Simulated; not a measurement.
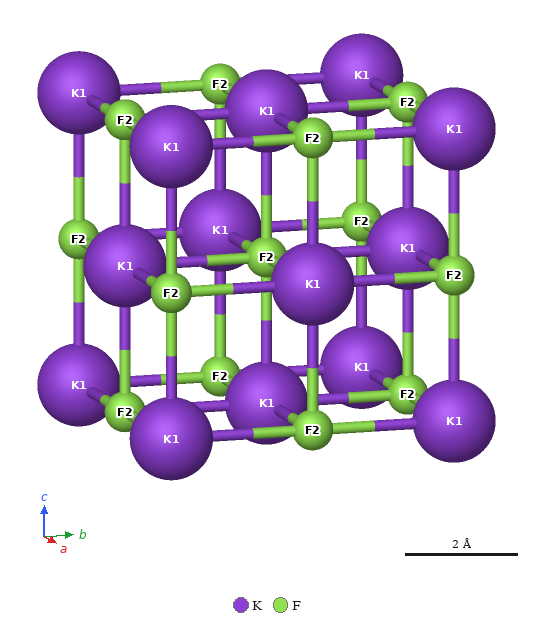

*The structure (ball-and-stick view of the cell 4 times as large as that of the calculation, set on its symmetry axes, seen slightly off an axis; atoms are numbered from 1 in the order of the input).*

Near neighbours in the crystal (not all of them lie inside the picture): K has 6 F at 2.67 Å; F has 6 K at 2.67 Å.

# KF: single-point calculation

- system: KF (2 atoms in the cell)
- method: DFT PBEsol, scalar-relativistic, plane waves, PAW, no spin polarisation

The structure derives from an entry of the Crystallography Open Database. Figures and captions count atoms from 1; the log counts them from 0 in places.

The input
```yaml
crystal:
  lattice:
    - [0.0, 2.67185, 2.67185]
    - [2.67185, 0.0, 2.67185]
    - [2.67185, 2.67185, 0.0]
  atoms:
    - { symbol: K, position: [0.0, 0.0, 0.0] }
    - { symbol: F, position: [0.5, 0.5, 0.5] }
basis:
  ecutwfc: 420
  fft_grid_basis: typed
kpoints:
  mp_grid: { grid: [10, 10, 10] }
hamiltonian:
  xc: pbesol
  pseudopotentials: { kind: paw }
scf:
  occupations: { method: gaussian, width: 0.05 }
output:
  forces: true
  stress: true
  eigenvalues: true
  bader: true
  write_density: true
  volumetric_format: npy
```

Run on 1 thread of Arm Neoverse N1, 98 GiB of memory available, shared host.

Run as:
```bash
dft run input.yaml --threads 1 --pin off --max-ram 2560MiB --backend cpu --events-out ev --progress --plain --runs-dir out
```

What the program printed
```
Engine: dft, aarch64-unknown-linux-gnu
Pseudopotentials: kind: paw
Pseudopotential: K, paw, valence charge 9, recommended cutoff 420 eV (normal), K.paw
Pseudopotential: F, paw, valence charge 7, recommended cutoff 420 eV (normal), F.paw
Functional definition: PBEsol
  exchange = pbesol_x
  correlation = pbesol_c
Crystal: 2 atoms, lattice volume = 38.148 Å³
Basis set: ecut = 420 eV, 725 PW (Γ), exchange–correlation on 54×54×54 points (8 copies of the dense FFT grid, shifted against one another)
Bands: 12, of which v1, the nominal top of the filled ones, is band 8 counted from 1 (7 counted from 0)
Symmetry: 48 space group operations
Space group: Fm-3m (ITA 225), of the structure as read, at distance tolerance 3.4e-5 Å
k-points: 47 of 1000
Non-local potential: K, projectors of the file, l = 0: 3, l = 1: 2, l = 2: 2
Non-local potential: F, projectors of the file, l = 0: 2, l = 1: 2, l = 2: 1
PAW form: soft (Blöchl's): semilocal exchange-correlation on the pseudo side does not see the compensation charge
PAW frozen core: K, regenerated for the run's functional, and the local potential with it (the file was generated under x = pbe(κ = 0.804, μ = 0.2195149727645171), c = pbe(β = 0.06672455060314922))
PAW frozen core: F, regenerated for the run's functional, and the local potential with it (the file was generated under x = pbe(κ = 0.804, μ = 0.2195149727645171), c = pbe(β = 0.06672455060314922))
PAW one-centre angular grid: K, 110 points (default); XC on 64 Gauss nodes
PAW one-centre angular grid: F, 110 points (default); XC on 64 Gauss nodes
Initial density: superposition of atomic densities (neutral atoms: chi_scale 0, normalization atom), corrected by the library's trained network
Initial wavefunctions: pseudopotential atomic-orbital guess
Functional: x = pbesol(κ = 0.804, μ = 0.12345679012345678), c = pbesol(β = 0.046)
SCF iter   1: F=—  HF=-2319.111834 eV  |F-HF|=—  |Δ(HF+E_count)|=         —  Δρ=9.72e-3  dr2=2.36e-2  ethr=1.77e-3  ⟨swp⟩=5.7  Hψ=3590  notcnv=0
preconditioner: auto → none  [insulator: Δε(μ)=5.884 eV  Ē_g=17.388 eV  σ=0.050 eV  W_gap=1.00  n_scr=14 (ndim 8)  ℏωp=22.5 eV  f_vac=0.122  D(μ)=0.00/eV (n_scr^D=0)  ε∞_Penn≈2.7]
SCF iter   2: F=—  HF=-2319.105696 eV  |F-HF|=—  |Δ(HF+E_count)|=   6.14e-3  Δρ=5.19e-3  dr2=6.12e-3  ethr=1.48e-4  ⟨swp⟩=2.0  Hψ=1451  notcnv=0
SCF iter   3: F=—  HF=-2319.103989 eV  |F-HF|=—  |Δ(HF+E_count)|=   1.71e-3  Δρ=7.83e-4  dr2=1.43e-4  ethr=3.82e-5  ⟨swp⟩=2.0  Hψ=1036  notcnv=0
SCF iter   4: F=—  HF=-2319.103998 eV  |F-HF|=—  |Δ(HF+E_count)|=   8.94e-6  Δρ=2.45e-4  dr2=6.77e-6  ethr=8.95e-7  ⟨swp⟩=3.0  Hψ=893  notcnv=0
SCF iter   5: F=—  HF=-2319.104001 eV  |F-HF|=—  |Δ(HF+E_count)|=   3.41e-6  Δρ=4.75e-5  dr2=6.42e-7  ethr=4.23e-8  ⟨swp⟩=2.0  Hψ=893  notcnv=0
SCF iter   6: F=-2319.104001 eV  HF=-2319.104001 eV  |F-HF|=1.01e-8  |Δ(HF+E_count)|=   1.51e-7  Δρ=5.04e-6  dr2=8.08e-9  ethr=6.25e-10  ⟨swp⟩=5.0  Hψ=2563  notcnv=0
SCF 1 converged in 6 iterations: F = -2319.104001 eV  dr2 = 8.08e-9
  greatest PAW one-centre occupation: 0.987 electrons in one spin orbital (limit 2), on the K atom at site 0 (counted from 0), in its partial waves of l = 0
SCF converged after 6 iterations
Free energy (F): -2319.104001 eV
Harris-Foulkes:  -2319.104001 eV  (|F-HF|=1.01e-8)
Internal energy: -2319.104001 eV  (E = F + TS)
E sigma→0 (E₀):  -2319.104001 eV
Fermi energy:    4.381181 eV
--- Per-component energies (eV) ---
  E_band       = -125.665604
  E_kinetic    = 461.018036
  E_local      = -1109.506196  (includes V_loc(G=0)·N_el)
  E_nonlocal   = 87.203029
  E_hartree    = 398.498199
  E_xc         = -213.181977
  E_vxc        = -266.470307  (∫ρ·V_xc dr)
  E_paw        = -955.225516  (= ΣΔE_a)
  E_vpaw       = -94.911279  (= ΣTr[D̂ρ^β])
  E_aug_tail   = 0.002035  (compensation charges beyond the density's cutoff)
  E_ewald      = -988.061939
  E_core_change = 0.150328  (= ΣΔE_core)
  E_smearing   = -0.000000  (= −TS)
  E_closure    = -0.000000  (closes the sum)
  Σ components = -2319.104001   (vs F -2319.104001, Δ=0.00e0)
--- Forces (eV/Å), atoms counted from 1 ---
  atom   1  K     -0.00000000     0.00000000    -0.00000000
  atom   2  F      0.00000000    -0.00000000     0.00000000
  max |Σ_I F_I| component: 1.43e-29 eV/Å
--- Stress (GPa, compression-positive) ---
       -0.661996       0.000000       0.000000
       -0.000000      -0.661996      -0.000000
       -0.000000      -0.000000      -0.661996
  P = ⅓ Tr σ = -0.6620 GPa (-6.620 kbar)
--- Band table (eV; the first three rows and the last of 47) ---
  k-point 0: bands = ["-24.5965", "-17.1700", "-7.9106", "-7.9106", "-7.9106", "1.3578", "1.3578", "1.3578", "7.4041", "11.9910", "11.9910", "11.9910"]
  k-point 1: bands = ["-24.5873", "-17.1786", "-7.9379", "-7.9142", "-7.9142", "1.2623", "1.3222", "1.3222", "7.6879", "11.8123", "12.1264", "12.1264"]
  k-point 2: bands = ["-24.5630", "-17.2011", "-8.0089", "-7.9236", "-7.9236", "1.0361", "1.2312", "1.2312", "8.4428", "11.4873", "12.4893", "12.4893"]
  k-point 46: bands = ["-24.4744", "-17.2116", "-8.3641", "-8.2536", "-8.0120", "0.9782", "1.1739", "1.2194", "10.5067", "11.5222", "12.3945", "14.7091"]
--- Bader charges: 2 sites ---
  site symbol  charge [e]  shift [e]
     0      K      0.8544     0.0000
     1      F     -0.8544     0.0000
  estimated error of the sums over rays = 8.9e-5 e
```

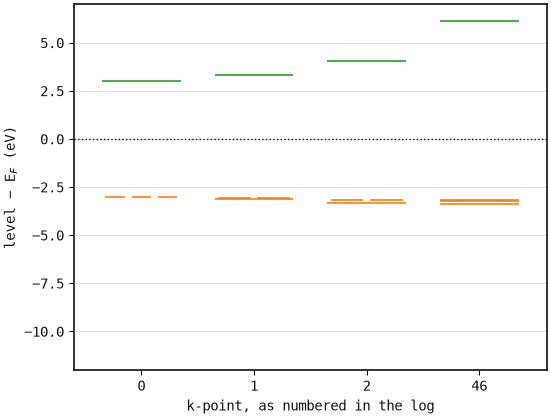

*Kohn–Sham levels near the Fermi level (dotted) at the few k-points that the log prints; levels within 0.02 eV of each other stand side by side.*

Among these points the highest filled and lowest empty levels are 6.05 eV apart, which is the gap on the mesh.

Results in brief

```tsv
quantity	value
outcome	converged
space group (tolerance 0.01 Å)	Fm-3m (225)
electrons treated	16
free energy	−2319.1040 eV
Fermi energy	4.381 eV
gap on the k-point mesh	6.05 eV
pressure	−0.66 GPa
largest force (length of the vector)	under 0.001 eV/Å
wall time	11 s
peak memory	0.27 GiB
```
